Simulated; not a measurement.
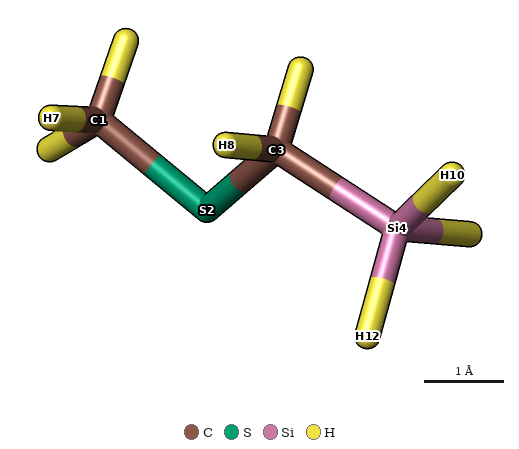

Figure 1. The structure as given in the input (stick view, seen at a tilt; atoms are numbered from 1 in the order of the input). Bond lengths as drawn: C–H 1.09 to 1.10 Å, C–S 1.80 Å, C–Si 1.88 Å and H–Si 1.48 to 1.49 Å.

# Single-point calculation, with input and output: C2H8SSi (charge +4)

- system: C2H8SSi, charge +4
- method: RKS PBE0-DH/def2-mTZVPP

Some settings of this run were made unusual or wrong on purpose. The geometry comes from this level: PBE0-D4/def2-TZVP.

What the program printed
```
Functional definition: PBE0-DH
  name "PBE0-DH"
  cite "Brémond & Adamo, J. Chem. Phys. 135, 024106 (2011) doi:10.1063/1.3604569"
  cite "Perdew, Burke & Ernzerhof, Phys. Rev. Lett. 77, 3865 (1996) doi:10.1103/PhysRevLett.77.3865"
  parameter a = 1/2
  parameter c = 1/8
  exchange = (1 - a)*pbe_x + a*exact_x
  correlation = (1 - c)*pbe_c + c*(mp2_os + mp2_ss)
1239 factors; integrals over basis functions are off by at most 9.3e-4 eV
mean field evaluation 1: about -20770.0305 eV, gradient 1.2e2 eV
mean field evaluation 2: about -20770.0312 eV, gradient 1.2e2 eV
mean field evaluation 4: about -20795.8152 eV, gradient 8.8e1 eV
mean field evaluation 8: about -20829.0957 eV, gradient 4.0e0 eV
mean field evaluation 16: about -20829.3302 eV, gradient 2.6e-2 eV
mean field evaluation 32: about -20802.2616 eV, gradient 7.6e1 eV
mean field evaluation 64: about -20808.3873 eV, gradient 1.8e1 eV
mean field -20829.33021785 eV, -765.4637668787 hartree, gradient 6.5e-6 eV, S^2 0.000000; 2 other end points of the search recorded, 0 dependent functions left out; unrestricted orbitals would lower it
12 core orbitals not correlated: weight in the atoms' cores, before any rotation towards them, 1.000 or more for the frozen orbitals, at most 0.000 for the correlated occupied ones
reference -20829.33023677 eV, -765.4637675742 hartree; 11, 11 occupied and 109, 109 virtual orbitals, 1239 factors
second order -20.06323310 eV of doubles, -0.00000000 eV of singles
Total energy: -20831.83814091 eV, -765.5559313513 hartree
```

This output came from the following input.

The input
```yaml
crystal:
  periodic: [false, false, false]
  atoms:
    - {symbol: C, position_ang: [-0.347235, 2.248573, 0.434875]}
    - {symbol: S, position_ang: [0.546135, 0.744947, 0.846363]}
    - {symbol: C, position_ang: [-0.183032, -0.399011, -0.329405]}
    - {symbol: Si, position_ang: [0.578713, -2.111205, -0.152230]}
    - {symbol: H, position_ang: [0.018666, 3.031260, 1.100856]}
    - {symbol: H, position_ang: [-1.420084, 2.123773, 0.593217]}
    - {symbol: H, position_ang: [-0.158293, 2.547351, -0.597935]}
    - {symbol: H, position_ang: [-0.018847, -0.047775, -1.353683]}
    - {symbol: H, position_ang: [-1.263166, -0.476535, -0.165950]}
    - {symbol: H, position_ang: [-0.064062, -3.019678, -1.139044]}
    - {symbol: H, position_ang: [0.349785, -2.639809, 1.216488]}
    - {symbol: H, position_ang: [2.038419, -2.056991, -0.419654]}
basis:
  gaussian: {orbitals: def2-mTZVPP}
total_charge: 4
hamiltonian: {xc: {name: PBE0-DH}}
```

Run as:
```bash
dft run in.yaml --threads 4 --pin off --events-out ev --progress --plain --max-ram 10444MiB
```

What the run reported

| quantity | value |
| --- | --- |
| outcome | converged |
| total energy | −20831.8381 eV |
| mean-field energy | −20829.3302 eV |
| SCF solution under orbital rotations | stable within restricted orbitals |
| hardware | 4 threads of Arm Neoverse V2, 23 GiB of memory available, shared host |
| wall time | 4.9 s (CPU time 18 s) |
| peak memory | 0.36 GiB |

Diagnosis

The input was spoiled on purpose: charge. The run converged all the same; its numbers are those of the faulty input and shouldn't be used.
